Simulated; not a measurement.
Geometry relaxation, with input and output: InGaAs₂ (part 1 of 2)

InGaAs₂ (R3m, 4 atoms in the cell), computed with DFT LDA, scalar-relativistic, plane waves, PAW, PAW set soft_1, no spin polarisation.

The structure derives from a Materials Project entry. Figures and captions count atoms from 1; the log counts them from 0 in places.

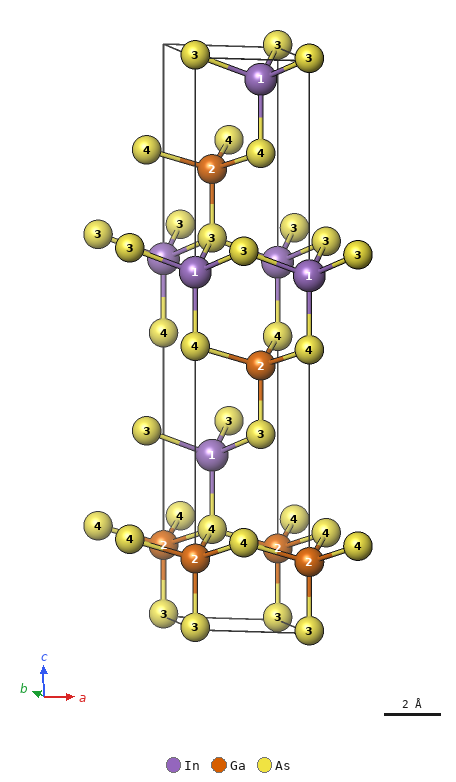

Fig. 1: The input geometry (ball-and-stick view of the cell 3 times as large as that of the calculation, set on its symmetry axes, seen slightly off an axis; bonded neighbours outside the cell are drawn too; atoms are numbered from 1 in the order of the input). An atom can appear more than once, as a periodic image.

**The input**
```yaml
crystal:
  lattice:
    - [2.1144150349, 1.2207580896, 6.9005105933]
    - [-2.1144150349, 1.2207580896, 6.9005105933]
    - [0.0, -2.4415161791, 6.9005105933]
  atoms:
    - { symbol: In, position: [0.624858, 0.624858, 0.624858] }
    - { symbol: Ga, position: [0.124789, 0.124789, 0.124789] }
    - { symbol: As, position: [0.00475, 0.00475, 0.00475] }
    - { symbol: As, position: [0.495604, 0.495604, 0.495604] }
basis:
  ecutwfc: 420
kpoints:
  mp_grid: { grid: [12, 12, 12] }
hamiltonian:
  xc: lda
  pseudopotentials: { kind: paw, paw: { folder: soft_1 } }
scf:
  occupations: { method: gaussian, width: 0.1 }
output:
  forces: true
  stress: true
  eigenvalues: true
  write_density: true
  write_potential: true
  elf: true
  volumetric_format: npy
relax:
  adjacent_minimum: "off"
  f_tol: 0.005
  max_steps: 80
  cell: { stress_tol: 0.05 }
```

Hardware: 2 threads of Arm Neoverse N1, 98 GiB of memory available, shared host.

Launch command:
```bash
dft run input.yaml --threads 2 --pin off --max-ram 4096MiB --backend cpu --events-out ev --progress --plain --runs-dir out
```

**What the program printed**
```
Warning: [file] the record states the generating functional pbe (its physics header spells it `PBE`), which answers neither for hamiltonian.xc's functional nor for the lda family's — results may be inconsistent (PPs are generated against a specific XC)
Warning: [file] the record states the generating functional pbe (its physics header spells it `PBE`), which answers neither for hamiltonian.xc's functional nor for the lda family's — results may be inconsistent (PPs are generated against a specific XC)
Warning: [file] the record states the generating functional pbe (its physics header spells it `PBE`), which answers neither for hamiltonian.xc's functional nor for the lda family's — results may be inconsistent (PPs are generated against a specific XC)
basis.fft_grid_basis auto: the FFT boxes are laid along the combinations [[1, -1, 0], [0, 1, 0], [0, -1, 1]] of the cell's own vectors, 4.229, 7.320 and 4.229 Å long. The dense box has 30×50×30 points. Along the cell's own vectors, as sized, it would have 50×50×50, 2.78 times as many. Of the 6 symmetry operations that the crystal satisfies within crystal.symmetry.tolerance (time reversal apart; of a slab, those that keep its plane) the dense box along the cell's own vectors carries 6, and the one as laid loses 4 of those. basis.fft_grid_basis: typed keeps the cell's own vectors: state it where this run's energies or levels are differenced outside the engine with another run's, or held beside a run that keeps those vectors. Those combinations have planes normal to reciprocal vector 3, as the cell's own vectors have. Each planar average written beside output.write_density, output.write_potential has a row for each plane of the box: 30. The volumetric files lie along those combinations, not along the cell's own vectors: a cube or XSF file states them, and fields.json those of NumPy files.
Engine: dft, aarch64-unknown-linux-gnu
Pseudopotentials: kind: paw
Pseudopotential: In, paw, valence charge 13, recommended cutoff 420 eV (normal), [file]
Pseudopotential: Ga, paw, valence charge 13, recommended cutoff 420 eV (normal), [file]
Pseudopotential: As, paw, valence charge 15, recommended cutoff 420 eV (normal), [file]
Functional definition: SPW92
  exchange = slater_x
  correlation = pw_c
Crystal: 4 atoms, lattice volume = 106.869 Å³
Basis set: ecut = 420 eV, 2093 PW (Γ), FFT grids on a1−a2, a2, −a2+a3
Bands: 34, of which v1, the nominal top of the filled ones, is band 28 counted from 1 (27 counted from 0)
Symmetry: 6 space group operations
Space group: R3m (ITA 160), of the structure as read, at distance tolerance 4.7e-5 Å
k-points: 189 of 1728 (time reversal used)
Non-local potential: In, projectors of the file, l = 0: 2, l = 1: 2, l = 2: 2, l = 3: 1
Non-local potential: Ga, projectors of the file, l = 0: 2, l = 1: 2, l = 2: 3, l = 3: 1
Non-local potential: As, projectors of the file, l = 0: 2, l = 1: 2, l = 2: 3, l = 3: 1
PAW form: soft (Blöchl's): semilocal exchange-correlation on the pseudo side does not see the compensation charge
PAW frozen core: In, regenerated for the run's functional, and the local potential with it (the file was generated under x = pbe(κ = 0.804, μ = 0.2195149727645171), c = pbe(β = 0.06672455060314922))
PAW frozen core: Ga, regenerated for the run's functional, and the local potential with it (the file was generated under x = pbe(κ = 0.804, μ = 0.2195149727645171), c = pbe(β = 0.06672455060314922))
PAW frozen core: As, regenerated for the run's functional, and the local potential with it (the file was generated under x = pbe(κ = 0.804, μ = 0.2195149727645171), c = pbe(β = 0.06672455060314922))
PAW one-centre angular grid: In, 590 points (default); XC on 64 Gauss nodes
PAW one-centre angular grid: Ga, 590 points (default); XC on 64 Gauss nodes
PAW one-centre angular grid: As, 590 points (default); XC on 64 Gauss nodes
Initial density: superposition of atomic densities (chi_scale 0.1, normalization cell, long waves kept (reshape's long-wave potential 0.03 eV rms))
Initial wavefunctions: pseudopotential atomic-orbital guess
Functional: x = slater, c = lda
SCF iter   1: F=—  HF=-18712.628615 eV  |F-HF|=—  |Δ(HF+E_count)|=         —  Δρ=3.22e-2  dr2=8.15e-1  ethr=3.10e-3  ⟨swp⟩=6.0  Hψ=26011  notcnv=0
preconditioner: auto → Resta (q_TF=auto, 2.450 Å⁻¹)  ε∞=3.3  [insulator: Δε(μ)=0.183 eV  Ē_g=14.168 eV  σ=0.100 eV  W_gap=0.78  n_scr=28 (ndim 8)  ℏωp=21.6 eV  f_vac=0.014  D(μ)=0.04/eV (n_scr^D=0)  ε∞_Penn≈3.3]
SCF iter   2: F=—  HF=-18712.453596 eV  |F-HF|=—  |Δ(HF+E_count)|=   1.75e-1  Δρ=1.75e-2  dr2=2.66e-1  ethr=1.46e-3  ⟨swp⟩=2.0  Hψ=8778  notcnv=0  defer=292
SCF iter   3: F=—  HF=-18712.374916 eV  |F-HF|=—  |Δ(HF+E_count)|=   7.87e-2  Δρ=2.52e-3  dr2=1.08e-2  ethr=4.75e-4  ⟨swp⟩=3.0  Hψ=12253  notcnv=0  defer=292
SCF iter   4: F=—  HF=-18712.369262 eV  |F-HF|=—  |Δ(HF+E_count)|=   5.65e-3  Δρ=1.34e-3  dr2=1.96e-3  ethr=1.93e-5  ⟨swp⟩=2.0  Hψ=11590  notcnv=0  defer=292
SCF iter   5: F=—  HF=-18712.369418 eV  |F-HF|=—  |Δ(HF+E_count)|=   1.56e-4  Δρ=3.95e-4  dr2=2.93e-4  ethr=3.49e-6  ⟨swp⟩=2.0  Hψ=7803  notcnv=0  defer=292
SCF iter   6: F=—  HF=-18712.369444 eV  |F-HF|=—  |Δ(HF+E_count)|=   2.61e-5  Δρ=1.81e-4  dr2=2.99e-5  ethr=5.24e-7  ⟨swp⟩=2.0  Hψ=11428  notcnv=0  defer=292
SCF iter   7: F=—  HF=-18712.369442 eV  |F-HF|=—  |Δ(HF+E_count)|=   2.10e-6  Δρ=4.32e-5  dr2=1.61e-6  ethr=5.34e-8  ⟨swp⟩=2.0  Hψ=11689  notcnv=0  defer=292
SCF iter   8: F=—  HF=-18712.369444 eV  |F-HF|=—  |Δ(HF+E_count)|=   2.13e-6  Δρ=1.65e-5  dr2=1.93e-7  ethr=2.88e-9  ⟨swp⟩=2.0  Hψ=10383  notcnv=0  defer=292
SCF iter   9: F=-18712.369444 eV  HF=-18712.369444 eV  |F-HF|=3.32e-9  |Δ(HF+E_count)|=   1.66e-7  Δρ=3.03e-6  dr2=1.26e-8  ethr=1.79e-10  ⟨swp⟩=13.7  Hψ=45249  notcnv=0
SCF 1 converged in 9 iterations: F = -18712.369444 eV  dr2 = 1.26e-8
  greatest PAW one-centre occupation: 0.999 electrons in one spin orbital (limit 2), on the As atom at site 3 (counted from 0), in its partial waves of l = 2
relax step   1: F+E_penalty+E_count = -18712.36944409 eV  Δ(F+E_penalty+E_count) = +0.000e0 eV  max|allowed force component| = 3.363e-2 eV/Å  Δτ_max = 0.0000 Å  P = -4.325 GPa  Ω = 106.869 Å³  (9 SCF iters, dr2 threshold 1.00e-7 eV, accepted)
Crystal: 4 atoms, lattice volume = 96.897 Å³
Basis set: ecut = 420 eV, 1901 PW (Γ), FFT grids on a1−a2, a2, −a2+a3
Initial density: handed on by an earlier stage of this run
Initial wavefunctions: those handed on with the density
iter 1 solved again at ethr=3.69e-5 eV; its pass at ethr=3.10e-3 eV (dr2=2.07e-2 eV) is discarded
SCF iter   1: F=—  HF=-18712.479410 eV  |F-HF|=—  |Δ(HF+E_count)|=         —  Δρ=4.23e-3  dr2=2.01e-2  ethr=3.69e-5  ⟨swp⟩=1.3  Hψ=31736  notcnv=0
preconditioner: auto → Resta (q_TF=auto, 2.490 Å⁻¹)  ε∞=3.5  [insulator: Δε(μ)=0.255 eV  Ē_g=14.426 eV  σ=0.100 eV  W_gap=0.81  n_scr=28 (ndim 8)  ℏωp=22.6 eV  f_vac=0.049  D(μ)=0.03/eV (n_scr^D=0)  ε∞_Penn≈3.5]
SCF iter   2: F=—  HF=-18712.475059 eV  |F-HF|=—  |Δ(HF+E_count)|=   4.35e-3  Δρ=2.33e-3  dr2=6.37e-3  ethr=3.59e-5  ⟨swp⟩=1.3  Hψ=6476  notcnv=0
SCF iter   3: F=—  HF=-18712.473744 eV  |F-HF|=—  |Δ(HF+E_count)|=   1.32e-3  Δρ=4.78e-4  dr2=3.62e-4  ethr=1.14e-5  ⟨swp⟩=2.0  Hψ=10769  notcnv=0
SCF iter   4: F=—  HF=-18712.473536 eV  |F-HF|=—  |Δ(HF+E_count)|=   2.08e-4  Δρ=2.48e-4  dr2=5.99e-5  ethr=6.46e-7  ⟨swp⟩=2.0  Hψ=11719  notcnv=0
SCF iter   5: F=—  HF=-18712.473550 eV  |F-HF|=—  |Δ(HF+E_count)|=   1.37e-5  Δρ=7.21e-5  dr2=5.63e-6  ethr=1.07e-7  ⟨swp⟩=2.6  Hψ=11403  notcnv=0
SCF iter   6: F=—  HF=-18712.473547 eV  |F-HF|=—  |Δ(HF+E_count)|=   2.63e-6  Δρ=3.50e-5  dr2=9.69e-7  ethr=1.01e-8  ⟨swp⟩=2.0  Hψ=10774  notcnv=0
SCF iter   7: F=-18712.473547 eV  HF=-18712.473547 eV  |F-HF|=1.99e-8  |Δ(HF+E_count)|=   1.14e-7  Δρ=8.80e-6  dr2=5.81e-8  ethr=7.14e-10  ⟨swp⟩=9.9  Hψ=54054  notcnv=0
SCF 2 converged in 7 iterations: F = -18712.473547 eV  dr2 = 5.81e-8
  Residual-converged pass: ⟨swp⟩=1.0  Hψ=7191  notcnv=0  max |occ|·‖R‖ = 7.1e-9 eV (tolerance 1.0e-8 eV)  dr2=5.81e-8  dr2_onsite=1.99e-8  max |Δocc| = 4.2e-11
relax step   2: F+E_penalty+E_count = -18712.47354703 eV  Δ(F+E_penalty+E_count) = -1.041e-1 eV  max|allowed force component| = 3.969e-1 eV/Å  Δτ_max = 0.0231 Å  P = +1.342 GPa  Ω = 96.897 Å³  energy of the carried Pulay correction = +1.466e-3 eV  (7 SCF iters, dr2 threshold 4.00e-7 eV, accepted)
Crystal: 4 atoms, lattice volume = 98.776 Å³
Basis set: ecut = 420 eV, 1919 PW (Γ), FFT grids on a1−a2, a2, −a2+a3
iter 1 solved again at ethr=5.50e-6 eV; its pass at ethr=3.10e-3 eV (dr2=3.08e-3 eV) is discarded
SCF iter   1: F=—  HF=-18712.490314 eV  |F-HF|=—  |Δ(HF+E_count)|=         —  Δρ=1.90e-3  dr2=3.11e-3  ethr=5.50e-6  ⟨swp⟩=1.8  Hψ=33677  notcnv=0
preconditioner: auto → Resta (q_TF=auto, 2.482 Å⁻¹)  ε∞=3.5  [insulator: Δε(μ)=0.137 eV  Ē_g=14.308 eV  σ=0.100 eV  W_gap=0.66  n_scr=28 (ndim 8)  ℏωp=22.4 eV  f_vac=0.078  D(μ)=0.04/eV (n_scr^D=0)  ε∞_Penn≈3.5]
SCF iter   2: F=—  HF=-18712.489515 eV  |F-HF|=—  |Δ(HF+E_count)|=   8.00e-4  Δρ=9.57e-4  dr2=7.92e-4  ethr=5.50e-6  ⟨swp⟩=2.7  Hψ=10716  notcnv=0
SCF iter   3: F=—  HF=-18712.489372 eV  |F-HF|=—  |Δ(HF+E_count)|=   1.43e-4  Δρ=2.25e-4  dr2=4.46e-5  ethr=1.41e-6  ⟨swp⟩=2.0  Hψ=11720  notcnv=0
SCF iter   4: F=—  HF=-18712.489367 eV  |F-HF|=—  |Δ(HF+E_count)|=   4.12e-6  Δρ=1.10e-4  dr2=8.44e-6  ethr=7.96e-8  ⟨swp⟩=2.0  Hψ=11720  notcnv=0
SCF iter   5: F=—  HF=-18712.489365 eV  |F-HF|=—  |Δ(HF+E_count)|=   2.57e-6  Δρ=2.75e-5  dr2=1.11e-6  ethr=1.51e-8  ⟨swp⟩=2.0  Hψ=10880  notcnv=0
SCF iter   6: F=-18712.489364 eV  HF=-18712.489364 eV  |F-HF|=4.18e-9  |Δ(HF+E_count)|=   3.69e-7  Δρ=1.34e-5  dr2=1.94e-7  ethr=7.14e-10  ⟨swp⟩=10.4  Hψ=56514  notcnv=0
SCF 3 converged in 6 iterations: F = -18712.489364 eV  dr2 = 1.94e-7
relax step   3: F+E_penalty+E_count = -18712.48936446 eV  Δ(F+E_penalty+E_count) = -1.582e-2 eV  max|allowed force component| = 1.208e-1 eV/Å  Δτ_max = 0.0394 Å  P = -0.123 GPa  Ω = 98.776 Å³  energy of the carried Pulay correction = +1.179e-3 eV  (6 SCF iters, dr2 threshold 4.00e-7 eV, accepted)
Crystal: 4 atoms, lattice volume = 98.721 Å³
iter 1 solved again at ethr=4.34e-7 eV; its pass at ethr=3.10e-3 eV (dr2=2.43e-4 eV) is discarded
SCF iter   1: F=—  HF=-18712.490699 eV  |F-HF|=—  |Δ(HF+E_count)|=         —  Δρ=5.21e-4  dr2=2.43e-4  ethr=4.34e-7  ⟨swp⟩=2.4  Hψ=26442  notcnv=0
preconditioner: auto → Resta (q_TF=auto, 2.482 Å⁻¹)  ε∞=3.5  [insulator: Δε(μ)=0.138 eV  Ē_g=14.317 eV  σ=0.100 eV  W_gap=0.66  n_scr=28 (ndim 8)  ℏωp=22.4 eV  f_vac=0.074  D(μ)=0.04/eV (n_scr^D=0)  ε∞_Penn≈3.5]
SCF iter   2: F=—  HF=-18712.490632 eV  |F-HF|=—  |Δ(HF+E_count)|=   6.68e-5  Δρ=2.63e-4  dr2=6.08e-5  ethr=4.34e-7  ⟨swp⟩=2.0  Hψ=6981  notcnv=0
SCF iter   3: F=—  HF=-18712.490618 eV  |F-HF|=—  |Δ(HF+E_count)|=   1.47e-5  Δρ=6.16e-5  dr2=2.96e-6  ethr=1.09e-7  ⟨swp⟩=2.0  Hψ=11719  notcnv=0
SCF iter   4: F=—  HF=-18712.490617 eV  |F-HF|=—  |Δ(HF+E_count)|=   3.68e-7  Δρ=3.27e-5  dr2=7.44e-7  ethr=7.14e-10  ⟨swp⟩=11.1  Hψ=58553  notcnv=0
SCF iter   5: F=-18712.490617 eV  HF=-18712.490617 eV  |F-HF|=6.42e-8  |Δ(HF+E_count)|=   5.11e-7  Δρ=7.03e-6  dr2=7.39e-8  ethr=7.14e-10  ⟨swp⟩=9.2  Hψ=53437  notcnv=0
SCF 4 converged in 5 iterations: F = -18712.490617 eV  dr2 = 7.39e-8
  Residual-converged pass: ⟨swp⟩=1.0  Hψ=7187  notcnv=0  max |occ|·‖R‖ = 7.0e-9 eV (tolerance 1.0e-8 eV)  dr2=7.39e-8  dr2_onsite=5.23e-8  max |Δocc| = 6.6e-12
relax step   4: F+E_penalty+E_count = -18712.49061666 eV  Δ(F+E_penalty+E_count) = -1.252e-3 eV  max|allowed force component| = 6.820e-3 eV/Å  Δτ_max = 0.0113 Å  P = -0.050 GPa  Ω = 98.721 Å³  energy of the carried Pulay correction = +1.187e-3 eV  (5 SCF iters, dr2 threshold 4.00e-7 eV, accepted)
Crystal: 4 atoms, lattice volume = 98.649 Å³
Basis set: ecut = 420 eV, 1907 PW (Γ), FFT grids on a1−a2, a2, −a2+a3
iter 1 solved again at ethr=7.24e-9 eV; its pass at ethr=3.10e-3 eV (dr2=4.05e-6 eV) is discarded
SCF iter   1: F=—  HF=-18712.490646 eV  |F-HF|=—  |Δ(HF+E_count)|=         —  Δρ=6.50e-5  dr2=3.80e-6  ethr=7.24e-9  ⟨swp⟩=2.7  Hψ=29995  notcnv=0
preconditioner: auto → Resta (q_TF=auto, 2.483 Å⁻¹)  ε∞=3.5  [insulator: Δε(μ)=0.146 eV  Ē_g=14.320 eV  σ=0.100 eV  W_gap=0.69  n_scr=28 (ndim 8)  ℏωp=22.4 eV  f_vac=0.074  D(μ)=0.04/eV (n_scr^D=0)  ε∞_Penn≈3.5]
SCF iter   2: F=—  HF=-18712.490645 eV  |F-HF|=—  |Δ(HF+E_count)|=   9.38e-7  Δρ=3.23e-5  dr2=9.02e-7  ethr=6.78e-9  ⟨swp⟩=2.0  Hψ=7001  notcnv=0
SCF iter   3: F=—  HF=-18712.490645 eV  |F-HF|=—  |Δ(HF+E_count)|=   2.22e-7  Δρ=6.31e-6  dr2=6.16e-8  ethr=1.61e-9  ⟨swp⟩=3.0  Hψ=11726  notcnv=0
SCF iter   4: F=—  HF=-18712.490645 eV  |F-HF|=—  |Δ(HF+E_count)|=   1.02e-8  Δρ=2.58e-6  dr2=9.21e-9  ethr=1.48e-11  ⟨swp⟩=8.0  Hψ=42647  notcnv=0
SCF iter   5: F=-18712.490645 eV  HF=-18712.490645 eV  |F-HF|=1.27e-10  |Δ(HF+E_count)|=   4.21e-9  Δρ=9.45e-7  dr2=9.85e-10  ethr=1.48e-11  ⟨swp⟩=7.0  Hψ=35118  notcnv=0
SCF 5 converged in 5 iterations: F = -18712.490645 eV  dr2 = 9.85e-10
relax step   5: F+E_penalty+E_count = -18712.49064521 eV  Δ(F+E_penalty+E_count) = -2.856e-5 eV  max|allowed force component| = 8.981e-4 eV/Å  Δτ_max = 0.0007 Å  P = -0.006 GPa  Ω = 98.649 Å³  energy of the carried Pulay correction = +1.198e-3 eV  (5 SCF iters, dr2 threshold 8.27e-9 eV, accepted)
Initial wavefunctions: pseudopotential atomic-orbital guess (no wavefunctions were taken with the density)
iter 1 solved again at ethr=2.02e-7 eV; its pass at ethr=3.10e-3 eV (dr2=1.13e-4 eV) is discarded
SCF iter   1: F=—  HF=-18712.489588 eV  |F-HF|=—  |Δ(HF+E_count)|=         —  Δρ=7.10e-5  dr2=1.34e-6  ethr=2.02e-7  ⟨swp⟩=2.3  Hψ=40182  notcnv=0
preconditioner: auto → Resta (q_TF=auto, 2.483 Å⁻¹)  ε∞=3.5  [insulator: Δε(μ)=0.145 eV  Ē_g=14.320 eV  σ=0.100 eV  W_gap=0.68  n_scr=28 (ndim 8)  ℏωp=22.4 eV  f_vac=0.076  D(μ)=0.04/eV (n_scr^D=0)  ε∞_Penn≈3.5]
SCF iter   2: F=—  HF=-18712.489586 eV  |F-HF|=—  |Δ(HF+E_count)|=   1.59e-6  Δρ=5.25e-5  dr2=1.05e-6  ethr=2.40e-9  ⟨swp⟩=2.0  Hψ=11681  notcnv=0
SCF iter   3: F=—  HF=-18712.489586 eV  |F-HF|=—  |Δ(HF+E_count)|=   5.97e-8  Δρ=9.33e-6  dr2=3.58e-8  ethr=1.88e-9  ⟨swp⟩=2.0  Hψ=8937  notcnv=0
SCF iter   4: F=—  HF=-18712.489586 eV  |F-HF|=—  |Δ(HF+E_count)|=   1.10e-7  Δρ=2.53e-6  dr2=4.56e-9  ethr=6.40e-11  ⟨swp⟩=2.1  Hψ=10749  notcnv=0
SCF iter   5: F=—  HF=-18712.489586 eV  |F-HF|=—  |Δ(HF+E_count)|=  7.24e-10  Δρ=9.58e-7  dr2=3.25e-10  ethr=8.14e-12  ⟨swp⟩=2.0  Hψ=11635  notcnv=0
SCF iter   6: F=—  HF=-18712.489586 eV  |F-HF|=—  |Δ(HF+E_count)|=   1.35e-9  Δρ=3.26e-7  dr2=6.15e-11  ethr=1.00e-12  ⟨swp⟩=2.0  Hψ=11720  notcnv=0
SCF iter   7: F=-18712.489586 eV  HF=-18712.489586 eV  |F-HF|=7.28e-12  |Δ(HF+E_count)|=  1.46e-11  Δρ=8.86e-8  dr2=2.39e-12  ethr=1.00e-12  ⟨swp⟩=6.0  Hψ=29529  notcnv=0
SCF 6 converged in 7 iterations: F = -18712.489586 eV  dr2 = 2.39e-12
relax step   6: F+E_penalty+E_count = -18712.48958578 eV  Δ(F+E_penalty+E_count) = +1.059e-3 eV  max|allowed force component| = 8.050e-4 eV/Å  Δτ_max = 0.0000 Å  P = -0.013 GPa  Ω = 98.649 Å³  stress off target by 1.49e-2 GPa  SCF on the basis re-selected at this cell (its energy is not comparable with the rows above)  (7 SCF iters)
```

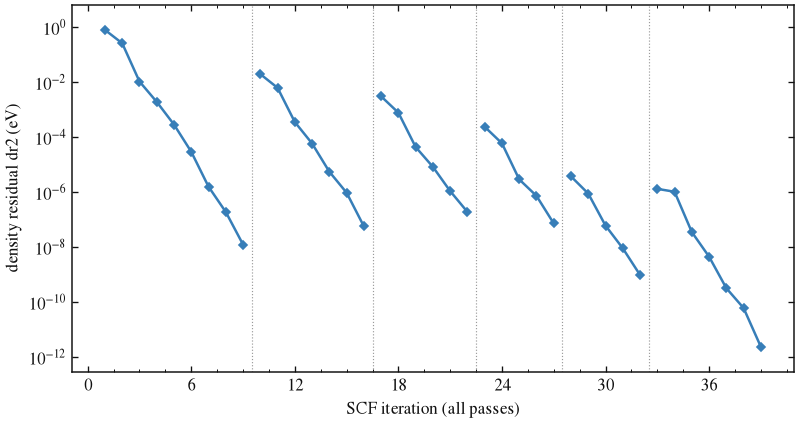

Fig. 2: Convergence of the self-consistent field: density residual dr2 against the SCF iteration. The dotted lines part the SCF passes of the relaxation: geometry steps, rejected trials and re-solves on a re-selected basis. The 6 passes take 5 to 9 iterations each, 39 in all.

Run time: the LDA cell relaxation behind this (4 atoms in its input) took 8.1 min of wall time on 2 threads of Arm Neoverse N1. The machine was shared with other jobs. The program was a development build.
